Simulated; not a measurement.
ZrB: geometry relaxation (part 1 of 2)

ZrB (slab, 10 atoms in the cell), computed with DFT PBE, scalar-relativistic, plane waves, PAW, no spin polarisation.

The structure derives from an entry of the Crystallography Open Database. The input holds or restrains some coordinates. Forces given for the steps count only the free coordinates. It belongs to a series of runs on one base structure; here: clean surface, atoms relaxed.

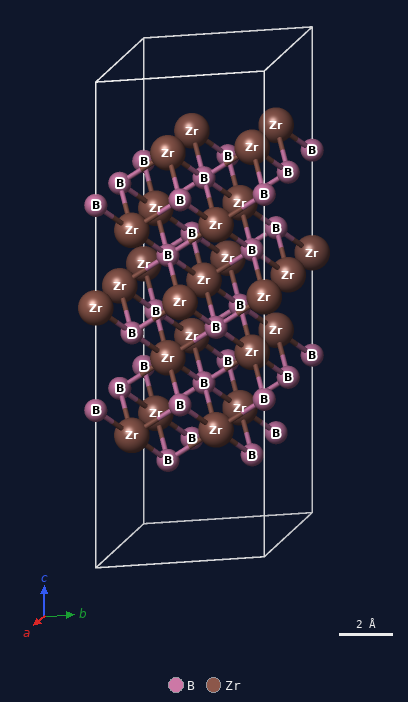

Fig. 1: The input geometry (ball-and-stick view of the 2 × 2 repeat of the cell, with the vacuum cut short, seen slightly off an axis). An atom can appear more than once, as a periodic image. Near neighbours in the periodic cell (some may lie outside the picture): B has 3 Zr at 2.32 to 2.33 Å; Zr has 6 B at 2.32 to 2.33 Å; B has 6 Zr at 2.32 to 2.33 Å; Zr has 3 B at 2.32 to 2.33 Å.

**Input**
```yaml
crystal:
  lattice:
    - [3.28804653, 0.0, 0.0]
    - [-1.64402327, 2.84753183, 0.0]
    - [0.0, 0.0, 30.0810543942]
  atoms:
    - { symbol: B, position: [0.33333333, 0.66666667, 0.2991916401] }
    - { symbol: Zr, position: [0.66666667, 0.33333333, 0.3438157201] }
    - { symbol: B, position: [0.0, 0.0, 0.3884398001] }
    - { symbol: Zr, position: [0.33333333, 0.66666667, 0.43306388] }
    - { symbol: B, position: [0.66666667, 0.33333333, 0.47768796] }
    - { symbol: Zr, position: [0.0, 0.0, 0.52231204] }
    - { symbol: B, position: [0.33333333, 0.66666667, 0.56693612] }
    - { symbol: Zr, position: [0.66666667, 0.33333333, 0.6115601999] }
    - { symbol: B, position: [0.0, 0.0, 0.6561842799] }
    - { symbol: Zr, position: [0.33333333, 0.66666667, 0.7008083599] }
basis:
  ecutwfc: 420.0
  fft_grid_basis: typed
kpoints:
  mp_grid: { grid: [9, 9, 1] }
hamiltonian:
  xc: pbe
scf:
  occupations: { method: gaussian, width: 0.1 }
output:
  forces: true
  eigenvalues: true
efield:
  axis: 3
  dipole_correction: true
  ramp_width: 0.04
relax:
  adjacent_minimum: "off"
  f_tol: 0.04
  max_steps: 40
  constraints: [{ sites: [0, 1, 2, 3, 4] }]
```

Command:
```bash
dft run input.yaml --threads 1 --pin off --max-ram 2211MiB --backend cpu --events-out ev --progress --plain --runs-dir out
```

**What the program printed**
```
Engine: dft, aarch64-unknown-linux-gnu
Pseudopotentials: kind: paw
Pseudopotential: B, paw, valence charge 3, recommended cutoff 420 eV (normal), B.paw
Pseudopotential: Zr, paw, valence charge 12, recommended cutoff 420 eV (normal), Zr.paw
Functional definition: PBE
  parameter kappa = 0.804
  parameter beta = 0.06672455060314922
  exchange = pbe_x(kappa = kappa, mu = beta*pi^2/3)
  correlation = pbe_c(beta = beta)
Crystal: 10 atoms, lattice volume = 281.643 Å³
Basis set: ecut = 420 eV, 5609 PW (Γ), exchange–correlation on 48×48×432 points (8 copies of the dense FFT grid, shifted against one another)
Bands: 48, of which v1, the nominal top of the filled ones, is band 38 counted from 1 (37 counted from 0)
Symmetry: 6 space group operations
Space group: P3m1 (ITA 156), of the structure as read, at distance tolerance 6.6e-5 Å
k-points: 12 of 81 (time reversal used)
Non-local potential: B, projectors of the file, l = 0: 2, l = 1: 2, l = 2: 1
Non-local potential: Zr, projectors of the file, l = 0: 3, l = 1: 2, l = 2: 2, l = 3: 2
PAW form: soft (Blöchl's): semilocal exchange-correlation on the pseudo side does not see the compensation charge
PAW one-centre angular grid: B, 110 points (default); XC on 64 Gauss nodes
PAW one-centre angular grid: Zr, 590 points (default); XC on 64 Gauss nodes
Initial density: superposition of atomic densities (neutral atoms: chi_scale 0, normalization atom), corrected by the library's trained network
Initial wavefunctions: pseudopotential atomic-orbital guess
Functional: x = pbe(κ = 0.804, μ = 0.2195149727645171), c = pbe(β = 0.06672455060314922)
SCF iter   1: F=—  HF=-21697.216906 eV  |F-HF|=—  |Δ(HF+E_count)|=         —  Δρ=7.27e-3  dr2=4.55e0  ethr=1.77e-3  p=0.075 e·Å  D=4.79e-2 V/Å  ΔV_dip=-1.44 eV  dr2_dipole=1.50e-2  V_vac-E_F(+/−)=4.12/5.56 eV  ⟨swp⟩=7.2  Hψ=2614  notcnv=0  defer=1
efield: sawtooth ramp at fractional position 0.9800 (placed from the atoms, in the widest stretch of the axis that holds none; the zero of the levels goes with the place), width 0.0400; the density the first Hamiltonian is built on has a dipole p = 0.075 e·Å; the dipole correction subtracts the counter field D = 4.79e-2 V/Å, which shifts the + side's vacuum level by -1.44 eV against the − side's; the planar-averaged density in the ramp window peaks in size at 1.2e-5 e/Å³
preconditioner: auto → LDOS  [metal: Δε(μ)=0.044 eV  Ē_g=5.053 eV  σ=0.100 eV  W_gap=0.25  n_scr=20 (ndim 8)  ℏωp=13.1 eV  f_vac=0.474  D(μ)=6.26/eV (n_scr^D=18)  β→1.0]
SCF iter   2: F=—  HF=-21697.127178 eV  |F-HF|=—  |Δ(HF+E_count)|=   8.97e-2  Δρ=2.66e-3  dr2=6.14e-1  ethr=1.77e-3  p=0.084 e·Å  D=5.37e-2 V/Å  ΔV_dip=-1.62 eV  dr2_dipole=4.63e-1  V_vac-E_F(+/−)=3.90/5.52 eV  ⟨swp⟩=2.0  Hψ=716  notcnv=0  defer=18
SCF iter   3: F=—  HF=-21697.122704 eV  |F-HF|=—  |Δ(HF+E_count)|=   4.47e-3  Δρ=8.27e-4  dr2=3.52e-2  ethr=8.18e-4  p=0.075 e·Å  D=4.81e-2 V/Å  ΔV_dip=-1.45 eV  dr2_dipole=4.57e-3  V_vac-E_F(+/−)=4.02/5.47 eV  ⟨swp⟩=1.7  Hψ=543  notcnv=0  defer=43
SCF iter   4: F=—  HF=-21697.122629 eV  |F-HF|=—  |Δ(HF+E_count)|=   7.50e-5  Δρ=2.33e-4  dr2=6.22e-4  ethr=4.70e-5  p=0.072 e·Å  D=4.64e-2 V/Å  ΔV_dip=-1.40 eV  dr2_dipole=2.19e-4  V_vac-E_F(+/−)=4.03/5.43 eV  ⟨swp⟩=1.2  Hψ=568  notcnv=0  defer=31
SCF iter   5: F=—  HF=-21697.122657 eV  |F-HF|=—  |Δ(HF+E_count)|=   2.82e-5  Δρ=7.67e-5  dr2=5.78e-5  ethr=8.29e-7  p=0.071 e·Å  D=4.57e-2 V/Å  ΔV_dip=-1.37 eV  dr2_dipole=1.18e-5  V_vac-E_F(+/−)=4.04/5.42 eV  ⟨swp⟩=2.9  Hψ=989  notcnv=0  defer=30
SCF iter   6: F=-21697.122662 eV  HF=-21697.122666 eV  |F-HF|=4.93e-6  |Δ(HF+E_count)|=   9.34e-6  Δρ=2.77e-5  dr2=8.26e-6  ethr=5.33e-8  p=0.071 e·Å  D=4.53e-2 V/Å  ΔV_dip=-1.36 eV  dr2_dipole=1.22e-8  V_vac-E_F(+/−)=4.05/5.41 eV  ⟨swp⟩=18.5  Hψ=3006  notcnv=0
SCF 1 converged in 6 iterations: F = -21697.122662 eV  dr2 = 8.26e-6
  greatest PAW one-centre occupation: 0.996 electrons in one spin orbital (limit 2), on the Zr atom at site 9 (counted from 0), in its partial waves of l = 0
relax step   1: F+E_penalty+E_count = -21697.12266154 eV  Δ(F+E_penalty+E_count) = +0.000e0 eV  max|allowed force component| = 1.583e0 eV/Å  Δτ_max = 0.0000 Å  (6 SCF iters, dr2 threshold 4.00e-5 eV, accepted)
Initial density: handed on by an earlier stage of this run
Initial wavefunctions: those handed on with the density
SCF iter   1: F=—  HF=-21697.744591 eV  |F-HF|=—  |Δ(HF+E_count)|=         —  Δρ=1.51e-2  dr2=1.63e1  ethr=3.10e-3  p=0.071 e·Å  D=4.53e-2 V/Å  ΔV_dip=-1.36 eV  dr2_dipole=4.28e0  V_vac-E_F(+/−)=4.03/5.39 eV  ⟨swp⟩=3.6  Hψ=1351  notcnv=0  defer=16
efield: sawtooth ramp at fractional position 0.9800 (handed on by an earlier solve), width 0.0400; the density the first Hamiltonian is built on has a dipole p = 0.071 e·Å; the dipole correction subtracts the counter field D = 4.53e-2 V/Å, which shifts the + side's vacuum level by -1.36 eV against the − side's; the planar-averaged density in the ramp window peaks in size at 9.2e-7 e/Å³
preconditioner: auto → LDOS  [metal: Δε(μ)=0.011 eV  Ē_g=4.902 eV  σ=0.100 eV  W_gap=0.06  n_scr=20 (ndim 8)  ℏωp=13.1 eV  f_vac=0.469  D(μ)=12.34/eV (n_scr^D=128)  β→1.0]
SCF iter   2: F=—  HF=-21697.430768 eV  |F-HF|=—  |Δ(HF+E_count)|=   3.14e-1  Δρ=5.32e-3  dr2=5.68e-1  ethr=3.10e-3  p=0.069 e·Å  D=4.46e-2 V/Å  ΔV_dip=-1.34 eV  dr2_dipole=3.13e-3  V_vac-E_F(+/−)=4.04/5.39 eV  ⟨swp⟩=2.0  Hψ=807  notcnv=0  defer=36
SCF iter   3: F=—  HF=-21697.425226 eV  |F-HF|=—  |Δ(HF+E_count)|=   5.54e-3  Δρ=2.70e-3  dr2=1.33e-1  ethr=7.57e-4  p=0.067 e·Å  D=4.28e-2 V/Å  ΔV_dip=-1.29 eV  dr2_dipole=3.80e-3  V_vac-E_F(+/−)=4.12/5.41 eV  ⟨swp⟩=2.1  Hψ=790  notcnv=0  defer=41
SCF iter   4: F=—  HF=-21697.415371 eV  |F-HF|=—  |Δ(HF+E_count)|=   9.85e-3  Δρ=8.21e-4  dr2=2.65e-2  ethr=1.78e-4  p=0.068 e·Å  D=4.38e-2 V/Å  ΔV_dip=-1.32 eV  dr2_dipole=2.20e-4  V_vac-E_F(+/−)=4.09/5.41 eV  ⟨swp⟩=2.1  Hψ=777  notcnv=0  defer=41
SCF iter   5: F=—  HF=-21697.414425 eV  |F-HF|=—  |Δ(HF+E_count)|=   9.46e-4  Δρ=3.15e-4  dr2=2.57e-3  ethr=3.54e-5  p=0.069 e·Å  D=4.41e-2 V/Å  ΔV_dip=-1.33 eV  dr2_dipole=1.74e-3  V_vac-E_F(+/−)=4.09/5.41 eV  ⟨swp⟩=1.9  Hψ=682  notcnv=0  defer=41
SCF iter   6: F=—  HF=-21697.414238 eV  |F-HF|=—  |Δ(HF+E_count)|=   1.87e-4  Δρ=7.85e-5  dr2=1.22e-4  ethr=3.43e-6  p=0.069 e·Å  D=4.46e-2 V/Å  ΔV_dip=-1.34 eV  dr2_dipole=7.57e-5  V_vac-E_F(+/−)=4.07/5.41 eV  ⟨swp⟩=2.0  Hψ=820  notcnv=0  defer=41
SCF iter   7: F=-21697.414220 eV  HF=-21697.414245 eV  |F-HF|=2.52e-5  |Δ(HF+E_count)|=   7.39e-6  Δρ=2.92e-5  dr2=2.16e-5  ethr=1.33e-7  p=0.070 e·Å  D=4.49e-2 V/Å  ΔV_dip=-1.35 eV  dr2_dipole=8.30e-6  V_vac-E_F(+/−)=4.06/5.41 eV  ⟨swp⟩=15.2  Hψ=3028  notcnv=0
SCF 2 converged in 7 iterations: F = -21697.414220 eV  dr2 = 2.16e-5
relax step   2: F+E_penalty+E_count = -21697.41422012 eV  Δ(F+E_penalty+E_count) = -2.916e-1 eV  max|allowed force component| = 7.825e-1 eV/Å  Δτ_max = 0.1943 Å  (7 SCF iters, dr2 threshold 1.00e-4 eV, accepted)
SCF iter   1: F=—  HF=-21697.993118 eV  |F-HF|=—  |Δ(HF+E_count)|=         —  Δρ=1.67e-2  dr2=2.55e1  ethr=3.10e-3  p=0.070 e·Å  D=4.49e-2 V/Å  ΔV_dip=-1.35 eV  dr2_dipole=9.81e0  V_vac-E_F(+/−)=4.04/5.39 eV  ⟨swp⟩=3.8  Hψ=1422  notcnv=0  defer=15
efield: sawtooth ramp at fractional position 0.9800 (handed on by an earlier solve), width 0.0400; the density the first Hamiltonian is built on has a dipole p = 0.070 e·Å; the dipole correction subtracts the counter field D = 4.49e-2 V/Å, which shifts the + side's vacuum level by -1.35 eV against the − side's; the planar-averaged density in the ramp window peaks in size at 9.0e-7 e/Å³
preconditioner: auto → LDOS  [metal: Δε(μ)=0.016 eV  Ē_g=4.865 eV  σ=0.100 eV  W_gap=0.09  n_scr=20 (ndim 8)  ℏωp=13.1 eV  f_vac=0.464  D(μ)=11.21/eV (n_scr^D=114)  β→1.0]
SCF iter   2: F=—  HF=-21697.638657 eV  |F-HF|=—  |Δ(HF+E_count)|=   3.54e-1  Δρ=5.18e-3  dr2=5.38e-1  ethr=3.10e-3  p=0.064 e·Å  D=4.13e-2 V/Å  ΔV_dip=-1.24 eV  dr2_dipole=9.22e-4  V_vac-E_F(+/−)=4.14/5.38 eV  ⟨swp⟩=2.0  Hψ=842  notcnv=0  defer=36
SCF iter   3: F=—  HF=-21697.631697 eV  |F-HF|=—  |Δ(HF+E_count)|=   6.96e-3  Δρ=2.62e-3  dr2=8.82e-2  ethr=7.18e-4  p=0.065 e·Å  D=4.19e-2 V/Å  ΔV_dip=-1.26 eV  dr2_dipole=3.96e-4  V_vac-E_F(+/−)=4.15/5.41 eV  ⟨swp⟩=2.0  Hψ=940  notcnv=0  defer=42
SCF iter   4: F=—  HF=-21697.622098 eV  |F-HF|=—  |Δ(HF+E_count)|=   9.60e-3  Δρ=8.70e-4  dr2=2.13e-2  ethr=1.18e-4  p=0.067 e·Å  D=4.28e-2 V/Å  ΔV_dip=-1.29 eV  dr2_dipole=1.05e-3  V_vac-E_F(+/−)=4.13/5.42 eV  ⟨swp⟩=2.1  Hψ=871  notcnv=0  defer=42
SCF iter   5: F=—  HF=-21697.621228 eV  |F-HF|=—  |Δ(HF+E_count)|=   8.70e-4  Δρ=2.59e-4  dr2=2.47e-3  ethr=2.84e-5  p=0.068 e·Å  D=4.36e-2 V/Å  ΔV_dip=-1.31 eV  dr2_dipole=5.50e-4  V_vac-E_F(+/−)=4.11/5.43 eV  ⟨swp⟩=2.0  Hψ=720  notcnv=0  defer=42
SCF iter   6: F=—  HF=-21697.621107 eV  |F-HF|=—  |Δ(HF+E_count)|=   1.21e-4  Δρ=7.87e-5  dr2=1.16e-4  ethr=3.29e-6  p=0.069 e·Å  D=4.43e-2 V/Å  ΔV_dip=-1.33 eV  dr2_dipole=6.38e-5  V_vac-E_F(+/−)=4.09/5.43 eV  ⟨swp⟩=1.9  Hψ=701  notcnv=0  defer=42
SCF iter   7: F=-21697.621081 eV  HF=-21697.621113 eV  |F-HF|=3.21e-5  |Δ(HF+E_count)|=   5.86e-6  Δρ=2.65e-5  dr2=2.41e-5  ethr=5.10e-8  p=0.070 e·Å  D=4.47e-2 V/Å  ΔV_dip=-1.35 eV  dr2_dipole=1.18e-5  V_vac-E_F(+/−)=4.08/5.43 eV  ⟨swp⟩=14.1  Hψ=3165  notcnv=0
SCF 3 converged in 7 iterations: F = -21697.621081 eV  dr2 = 2.41e-5
relax step   3: F+E_penalty+E_count = -21697.62108114 eV  Δ(F+E_penalty+E_count) = -2.069e-1 eV  max|allowed force component| = 3.503e-1 eV/Å  Δτ_max = 0.1991 Å  (7 SCF iters, dr2 threshold 3.83e-5 eV, accepted)
SCF iter   1: F=—  HF=-21698.179286 eV  |F-HF|=—  |Δ(HF+E_count)|=         —  Δρ=1.83e-2  dr2=3.23e1  ethr=3.10e-3  p=0.070 e·Å  D=4.47e-2 V/Å  ΔV_dip=-1.35 eV  dr2_dipole=1.19e1  V_vac-E_F(+/−)=4.05/5.40 eV  ⟨swp⟩=4.1  Hψ=1501  notcnv=0  defer=14
efield: sawtooth ramp at fractional position 0.9800 (handed on by an earlier solve), width 0.0400; the density the first Hamiltonian is built on has a dipole p = 0.070 e·Å; the dipole correction subtracts the counter field D = 4.47e-2 V/Å, which shifts the + side's vacuum level by -1.35 eV against the − side's; the planar-averaged density in the ramp window peaks in size at 7.9e-7 e/Å³
preconditioner: auto → LDOS  [metal: Δε(μ)=0.007 eV  Ē_g=4.833 eV  σ=0.100 eV  W_gap=0.04  n_scr=20 (ndim 8)  ℏωp=13.1 eV  f_vac=0.456  D(μ)=9.41/eV (n_scr^D=88)  β→1.0]
SCF iter   2: F=—  HF=-21697.745587 eV  |F-HF|=—  |Δ(HF+E_count)|=   4.34e-1  Δρ=4.81e-3  dr2=3.71e-1  ethr=3.10e-3  p=0.062 e·Å  D=4.00e-2 V/Å  ΔV_dip=-1.20 eV  dr2_dipole=1.06e-1  V_vac-E_F(+/−)=4.17/5.37 eV  ⟨swp⟩=2.0  Hψ=810  notcnv=0  defer=37
SCF iter   3: F=—  HF=-21697.744032 eV  |F-HF|=—  |Δ(HF+E_count)|=   1.55e-3  Δρ=1.91e-3  dr2=5.70e-2  ethr=4.95e-4  p=0.063 e·Å  D=4.07e-2 V/Å  ΔV_dip=-1.22 eV  dr2_dipole=6.61e-3  V_vac-E_F(+/−)=4.20/5.42 eV  ⟨swp⟩=2.0  Hψ=791  notcnv=0  defer=42
SCF iter   4: F=—  HF=-21697.740045 eV  |F-HF|=—  |Δ(HF+E_count)|=   3.99e-3  Δρ=1.14e-3  dr2=1.29e-2  ethr=7.59e-5  p=0.065 e·Å  D=4.16e-2 V/Å  ΔV_dip=-1.25 eV  dr2_dipole=1.57e-3  V_vac-E_F(+/−)=4.17/5.43 eV  ⟨swp⟩=2.2  Hψ=887  notcnv=0  defer=42
SCF iter   5: F=—  HF=-21697.738557 eV  |F-HF|=—  |Δ(HF+E_count)|=   1.49e-3  Δρ=2.36e-4  dr2=1.03e-3  ethr=1.71e-5  p=0.065 e·Å  D=4.20e-2 V/Å  ΔV_dip=-1.26 eV  dr2_dipole=2.09e-4  V_vac-E_F(+/−)=4.17/5.43 eV  ⟨swp⟩=2.0  Hψ=921  notcnv=0  defer=42
SCF iter   6: F=—  HF=-21697.738518 eV  |F-HF|=—  |Δ(HF+E_count)|=   3.94e-5  Δρ=9.66e-5  dr2=1.39e-4  ethr=1.37e-6  p=0.066 e·Å  D=4.24e-2 V/Å  ΔV_dip=-1.27 eV  dr2_dipole=2.49e-6  V_vac-E_F(+/−)=4.16/5.43 eV  ⟨swp⟩=2.0  Hψ=768  notcnv=0  defer=42
SCF iter   7: F=-21697.738504 eV  HF=-21697.738527 eV  |F-HF|=2.33e-5  |Δ(HF+E_count)|=   9.14e-6  Δρ=3.23e-5  dr2=2.06e-5  ethr=3.28e-8  p=0.066 e·Å  D=4.26e-2 V/Å  ΔV_dip=-1.28 eV  dr2_dipole=6.62e-6  V_vac-E_F(+/−)=4.15/5.43 eV  ⟨swp⟩=14.3  Hψ=3085  notcnv=0
SCF 4 converged in 7 iterations: F = -21697.738504 eV  dr2 = 2.06e-5
relax step   4: F+E_penalty+E_count = -21697.73850368 eV  Δ(F+E_penalty+E_count) = -1.174e-1 eV  max|allowed force component| = 2.380e-1 eV/Å  Δτ_max = 0.2000 Å  (7 SCF iters, dr2 threshold 2.46e-5 eV, accepted)
SCF iter   1: F=—  HF=-21697.942040 eV  |F-HF|=—  |Δ(HF+E_count)|=         —  Δρ=1.17e-2  dr2=1.28e1  ethr=3.10e-3  p=0.066 e·Å  D=4.26e-2 V/Å  ΔV_dip=-1.28 eV  dr2_dipole=4.72e0  V_vac-E_F(+/−)=4.14/5.42 eV  ⟨swp⟩=3.4  Hψ=1303  notcnv=0  defer=18
efield: sawtooth ramp at fractional position 0.9800 (handed on by an earlier solve), width 0.0400; the density the first Hamiltonian is built on has a dipole p = 0.066 e·Å; the dipole correction subtracts the counter field D = 4.26e-2 V/Å, which shifts the + side's vacuum level by -1.28 eV against the − side's; the planar-averaged density in the ramp window peaks in size at 9.3e-7 e/Å³
preconditioner: auto → LDOS  [metal: Δε(μ)=0.040 eV  Ē_g=4.846 eV  σ=0.100 eV  W_gap=0.22  n_scr=20 (ndim 8)  ℏωp=13.1 eV  f_vac=0.453  D(μ)=8.12/eV (n_scr^D=50)  β→1.0]
SCF iter   2: F=—  HF=-21697.766074 eV  |F-HF|=—  |Δ(HF+E_count)|=   1.76e-1  Δρ=2.95e-3  dr2=3.41e-2  ethr=3.10e-3  p=0.061 e·Å  D=3.89e-2 V/Å  ΔV_dip=-1.17 eV  dr2_dipole=1.45e-3  V_vac-E_F(+/−)=4.25/5.42 eV  ⟨swp⟩=1.5  Hψ=680  notcnv=0  defer=25
SCF iter   3: F=—  HF=-21697.766088 eV  |F-HF|=—  |Δ(HF+E_count)|=   1.39e-5  Δρ=1.55e-3  dr2=4.50e-2  ethr=4.54e-5  p=0.062 e·Å  D=3.98e-2 V/Å  ΔV_dip=-1.20 eV  dr2_dipole=1.69e-2  V_vac-E_F(+/−)=4.23/5.43 eV  ⟨swp⟩=2.9  Hψ=1007  notcnv=0  defer=43
SCF iter   4: F=—  HF=-21697.762839 eV  |F-HF|=—  |Δ(HF+E_count)|=   3.25e-3  Δρ=4.61e-4  dr2=7.68e-3  ethr=4.54e-5  p=0.062 e·Å  D=4.01e-2 V/Å  ΔV_dip=-1.21 eV  dr2_dipole=3.54e-3  V_vac-E_F(+/−)=4.22/5.43 eV  ⟨swp⟩=2.0  Hψ=858  notcnv=0  defer=43
SCF iter   5: F=—  HF=-21697.762709 eV  |F-HF|=—  |Δ(HF+E_count)|=   1.30e-4  Δρ=1.81e-4  dr2=7.45e-4  ethr=1.02e-5  p=0.063 e·Å  D=4.05e-2 V/Å  ΔV_dip=-1.22 eV  dr2_dipole=3.31e-4  V_vac-E_F(+/−)=4.21/5.43 eV  ⟨swp⟩=1.5  Hψ=584  notcnv=0  defer=42
SCF iter   6: F=—  HF=-21697.762688 eV  |F-HF|=—  |Δ(HF+E_count)|=   2.08e-5  Δρ=5.96e-5  dr2=6.80e-5  ethr=9.94e-7  p=0.064 e·Å  D=4.12e-2 V/Å  ΔV_dip=-1.24 eV  dr2_dipole=1.56e-5  V_vac-E_F(+/−)=4.19/5.42 eV  ⟨swp⟩=2.1  Hψ=762  notcnv=0  defer=42
SCF iter   7: F=-21697.762689 eV  HF=-21697.762696 eV  |F-HF|=7.37e-6  |Δ(HF+E_count)|=   8.13e-6  Δρ=2.23e-5  dr2=6.26e-6  ethr=1.51e-8  p=0.065 e·Å  D=4.15e-2 V/Å  ΔV_dip=-1.25 eV  dr2_dipole=2.99e-6  V_vac-E_F(+/−)=4.18/5.42 eV  ⟨swp⟩=15.8  Hψ=3022  notcnv=0
SCF 5 converged in 7 iterations: F = -21697.762689 eV  dr2 = 6.26e-6
relax step   5: F+E_penalty+E_count = -21697.76268902 eV  Δ(F+E_penalty+E_count) = -2.419e-2 eV  max|allowed force component| = 2.673e-2 eV/Å  Δτ_max = 0.1200 Å  (7 SCF iters, dr2 threshold 1.14e-5 eV, accepted)
iter 1 solved again at ethr=8.32e-9 eV; its pass at ethr=3.10e-3 eV (dr2=6.24e-6 eV) is discarded
```

The PBE relaxation behind this (10 atoms in its input) took 86 s of wall time on one thread of Arm Neoverse V2, with a peak memory of 0.49 GiB. The host was shared, and the program was a development build.
